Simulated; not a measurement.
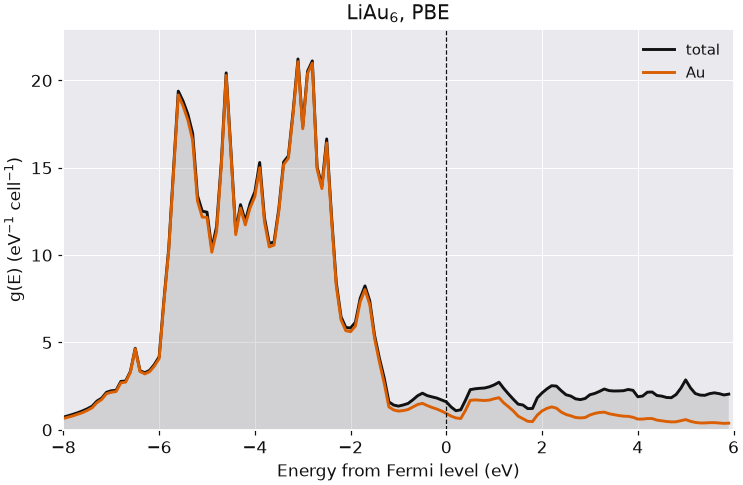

Density of states. Energies are counted from the Fermi level. The partial curves are projected on Löwdin-orthogonalised atomic shells; they sum to less than the total at higher energies, where shells without a projector contribute.

Structure: LiAu$_{6}$, space group Fm-3m, 7 atoms in the cell.

Level of theory: DFT PBE, scalar-relativistic, plane waves, PAW, no spin polarisation, 8×8×8 k mesh, 420 eV cutoff, Gaussian smearing of 0.1 eV.

Metal or insulator, and how many states lie at the Fermi level?

Answer. It is a metal. The density of states at the Fermi level is about 1.5 per eV and cell (mean within 0.25 eV), or 0.21 per atom.

What carries the states at the Fermi level?

Answer. By projected weight, the states within 0.3 eV of the Fermi level are Au (85 %); the projections cover about 75 % of the total there.

The structure is an invented one, so it need not be a known or stable phase. Spin-orbit coupling is left out, which matters for Au.

Run time: the PBE single point behind this (7 atoms in its input) took 64 s (wall time) on one thread of Intel Xeon Platinum 8375C (Ice Lake). Command: `dft run input.yaml --threads 1 --pin off --max-ram 2048MiB --backend cpu --events-out ev --progress --plain --runs-dir out`. The host was shared with other jobs. The program was a development build.
